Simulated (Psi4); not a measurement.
**CAM-B3LYP/6-311+G(d,p) run of PF3 (phosphorus trifluoride)**

What is the energy change on altering one bond length of PF3 (phosphorus trifluoride) at CAM-B3LYP/6-311+G**? Input form: a Python script.

Program for the calculation: Psi4 1.11.

3 further runs of the same task are left out: 3 that didn't finish.

**The experiment to reproduce.**

From NIST CCCBDB, for the gas: dipole moment 1.03 D.

The runs below are set against these values where they give the same quantity.

## (1) Starting point

The species is PF3 (4 atoms), meant as a singlet with charge 0. SMILES: `FP(F)F`. Geometry: relaxed at PBE0-D4/def2-TZVP.

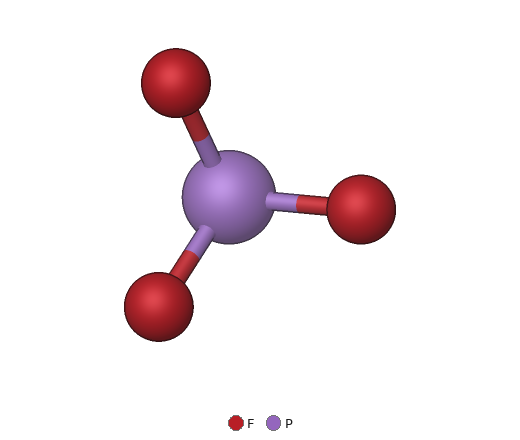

Viewed from a chosen angle; fluorine red, phosphorus purple.

## (2) The energy at CAM-B3LYP/6-311+G(d,p)

File calc.py:

```python
import psi4

psi4.set_memory(1600000000)
psi4.set_num_threads(1)
psi4.set_output_file('f3p.out', False)

molecule = psi4.geometry("""
0 1
F      1.57678748    -1.25326637     1.65256550
P     -0.56219352     0.59450784     0.74133956
F     -2.00670017    -1.31619425    -1.01459396
F      0.99210622     1.97514175    -1.37950007
units au
symmetry c1
""")

psi4.set_options({
    'puream': True,
    'e_convergence': 1e-09,
    'd_convergence': 1e-08,
    'scf_type': 'pk',
    'dft_radial_points': 99,
    'dft_spherical_points': 590,
})

e, wfn = psi4.energy("cam-b3lyp/6-311+G**", molecule=molecule, return_wfn=True)
psi4.oeprop(wfn, "MAYER_INDICES", "DIPOLE", "WIBERG_LOWDIN_INDICES", title="CAM-B3LYP")
print('E =', round(e, 9))
```

The run is started by

```bash
python calc.py
```

f3p.out:

```text
[...]
  Running in c1 symmetry.
[...]
  Nuclear repulsion =  190.762092295132391
[...]
  Multiplicity = 1
[...]
  Nalpha       = 21
  Nbeta        = 21
[...]
    Number of basis functions: 96
[...]
   @RKS iter   1:  -640.91051217793506   -2.45537e-01   6.66695e-03 DIIS/ADIIS
[...]
   @RKS iter  10:  -641.01664649823022   -2.56932e-11   6.72019e-09 DIIS
[...]
    Orbital Energies [Eh]
    ---------------------
    Doubly Occupied:
       1A    -77.302169     2A    -24.802756     3A    -24.802749
       4A    -24.802731     5A     -6.788493     6A     -4.951636
       7A     -4.951635     8A     -4.943646     9A     -1.386625
      10A     -1.330170    11A     -1.330147    12A     -0.771207
      13A     -0.654244    14A     -0.654237    15A     -0.624411
      16A     -0.580103    17A     -0.580097    18A     -0.538556
      19A     -0.538546    20A     -0.523888    21A     -0.403042
[...]
  @RKS Final Energy:  -641.01664649823022
   => Energetics <=
    Nuclear Repulsion Energy =            190.7620922951323905
    One-Electron Energy =               -1268.5606267803032097
    Two-Electron Energy =                 478.0389099090944569
    DFT Exchange-Correlation Energy =     -41.2570219221538252
    Empirical Dispersion Energy =           0.0000000000000000
    VV10 Nonlocal Energy =                  0.0000000000000000
    Total Energy =                       -641.0166464982303296
[...]
 Multipole Moments:
 ------------------------------------------------------------------------------------
     Multipole            Electronic (a.u.)      Nuclear  (a.u.)        Total (a.u.)
 ------------------------------------------------------------------------------------
 L = 1.  Multiply by 2.5417464519 to convert [e a0] to [Debye]
 Dipole X            :         -0.1315889           -0.1588038           -0.2903928
 Dipole Y            :          0.1393102            0.1679184            0.3072286
 Dipole Z            :          0.1737451            0.2094209            0.3831660
 Magnitude           :                                                    0.5705555
[...]
```

The script printed:

```text
E = -641.016646498
```

It took 16 s on 1 thread of Intel Xeon Platinum 8259CL at 2.50GHz (Skylake/Cascade Lake), shared host; peak memory 0.94 GiB.

## (3) The distorted shape: energy and forces at CAM-B3LYP/6-311+G(d,p)

File calc.py:

```python
import psi4

psi4.set_memory('1600 MB')
psi4.set_num_threads(1)
psi4.set_output_file('psi4.out', False)

geom = psi4.geometry("""
0 1
F      0.79959604    -1.94361922     2.71304200
P     -1.33938496    -0.09584502     1.80181607
F     -2.78389161    -2.00654710     0.04588255
F      0.99210622     1.97514175    -1.37950007
units bohr
symmetry c1
no_reorient
no_com
""")

psi4.set_options({
    'puream': True,
    'e_convergence': 1e-09,
    'd_convergence': 1e-08,
    'scf_type': 'pk',
    'dft_radial_points': 99,
    'dft_spherical_points': 590,
})

energy_value, wavefunction = psi4.gradient('cam-b3lyp/6-311+G**', molecule=geom, return_wfn=True)
psi4.oeprop(wavefunction, 'LOWDIN_CHARGES', 'QUADRUPOLE', 'WIBERG_LOWDIN_INDICES')
print('gradient / Eh bohr^-1')
print(energy_value.np.round(6))
print(f'energy = {wavefunction.energy():.10f} Eh')
for k, v in sorted(psi4.core.scalar_variables().items()):
    print(f'{k:45s} {v:18.10f}')
```

The run is started by

```bash
python calc.py
```

psi4.out:

```text
[...]
  Running in c1 symmetry.
[...]
  Nuclear repulsion =  167.921158510690418
[...]
  Multiplicity = 1
[...]
  Nalpha       = 21
  Nbeta        = 21
[...]
    Number of basis functions: 96
[...]
   @RKS iter   1:  -640.70519620406742   -5.30897e-01   8.09429e-03 ADIIS/DIIS
[...]
   @RKS iter  14:  -640.91841850927244   -3.52429e-12   3.13078e-09 DIIS
[...]
    Orbital Energies [Eh]
    ---------------------
    Doubly Occupied:
       1A    -77.364465     2A    -24.856696     3A    -24.856671
       4A    -24.674642     5A     -6.846624     6A     -5.009864
       7A     -5.008486     8A     -5.003709     9A     -1.416596
      10A     -1.377367    11A     -1.135454    12A     -0.804515
      13A     -0.687807    14A     -0.653246    15A     -0.645060
      16A     -0.598247    17A     -0.579652    18A     -0.521729
      19A     -0.408991    20A     -0.403311    21A     -0.401064
[...]
  @RKS Final Energy:  -640.91841850927244
   => Energetics <=
    Nuclear Repulsion Energy =            167.9211585106904181
    One-Electron Energy =               -1222.7962067088444655
    Two-Electron Energy =                 455.0606776614359887
    DFT Exchange-Correlation Energy =     -41.1040479725544259
    Empirical Dispersion Energy =           0.0000000000000000
    VV10 Nonlocal Energy =                  0.0000000000000000
    Total Energy =                       -640.9184185092724420
[...]
  -Total Gradient:
     Atom            X                  Y                   Z
    ------   -----------------  -----------------  -----------------
       1        0.001737642494    -0.004891457746     0.001086491737
       2       -0.038910838134    -0.025734939941     0.052944033892
       3       -0.001450759528    -0.004976277887    -0.001297542672
       4        0.038657075067     0.035584932995    -0.052777165344
[...]
 Multipole Moments:
 ------------------------------------------------------------------------------------
     Multipole            Electronic (a.u.)      Nuclear  (a.u.)        Total (a.u.)
 ------------------------------------------------------------------------------------
 L = 1.  Multiply by 2.5417464519 to convert [e a0] to [Debye]
 Dipole X            :         27.8280475          -29.0204786           -1.1924310
 Dipole Y            :         18.6547562          -19.2128964           -0.5581402
 Dipole Z            :        -37.8265668           39.4420614            1.6154946
 Magnitude           :                                                    2.0840430
 L = 2.  Multiply by 1.3450342976 to convert [e a0^2] to [Debye ang]
 Quadrupole XX       :       -131.2956461          111.2724107          -20.0232353
 Quadrupole XY       :        -56.9962944           55.8486491           -1.1476454
[...]
```

On the terminal:

```text
gradient / Eh bohr^-1
[[ 0.001738 -0.004891  0.001086]
 [-0.038911 -0.025735  0.052944]
 [-0.001451 -0.004976 -0.001298]
 [ 0.038657  0.035585 -0.052777]]
energy = -640.9184185093 Eh
CURRENT ENERGY                                   -640.9184185093
CURRENT REFERENCE ENERGY                         -640.9184185093
DD SOLVATION ENERGY                                 0.0000000000
DFT FUNCTIONAL TOTAL ENERGY                      -640.9184185093
DFT TOTAL ENERGY                                 -640.9184185093
DFT VV10 ENERGY                                     0.0000000000
DFT XC ENERGY                                     -41.1040479726
GRID ELECTRONS ALPHA                               20.9999995447
GRID ELECTRONS BETA                                20.9999995447
GRID ELECTRONS TOTAL                               41.9999990894
NUCLEAR REPULSION ENERGY                          167.9211585107
ONE-ELECTRON ENERGY                             -1222.7962067088
PCM POLARIZATION ENERGY                             0.0000000000
PE ENERGY                                           0.0000000000
SCF ITERATION ENERGY                             -640.9184185093
SCF ITERATIONS                                     14.0000000000
SCF TOTAL ENERGY                                 -640.9184185093
TWO-ELECTRON ENERGY                               455.0606776614
XC GRID RADIAL POINTS                              99.0000000000
XC GRID SPHERICAL POINTS                          590.0000000000
XC GRID TOTAL POINTS                           228919.0000000000
```

It took 27 s on 1 thread of Intel Xeon Platinum 8259CL at 2.50GHz (Skylake/Cascade Lake), shared host; peak memory 0.91 GiB.

## (4) Outcome

Level: CAM-B3LYP/6-311+G**.

```
                                                         quantity          value
                                        first shape: total energy  -641.01665 Eh
                                       first shape: dipole moment         1.45 D
                                         first shape: HOMO energy      -10.97 eV
                                         first shape: LUMO energy        0.34 eV
                                       first shape: HOMO–LUMO gap       11.31 eV
                                    distorted shape: total energy  -640.91842 Eh
                                   distorted shape: dipole moment         5.30 D
                                     distorted shape: HOMO energy      -10.91 eV
                                     distorted shape: LUMO energy       -3.09 eV
                                   distorted shape: HOMO–LUMO gap        7.82 eV
                        distorted shape: largest force on an atom     3.830 eV/Å
energy change with the P2–F4 bond stretched from 1.572 to 2.357 Å       2.673 eV
```

In words: With the P2–F4 bond stretched from 1.572 to 2.357 Å the energy rises by 2.67 eV (62 kcal/mol). The first shape isn't relaxed at this level, so the change isn't measured from a minimum. The measured dipole moment is 1.03 D (NIST CCCBDB); the computed value is 0.42 D (41 %) too high.
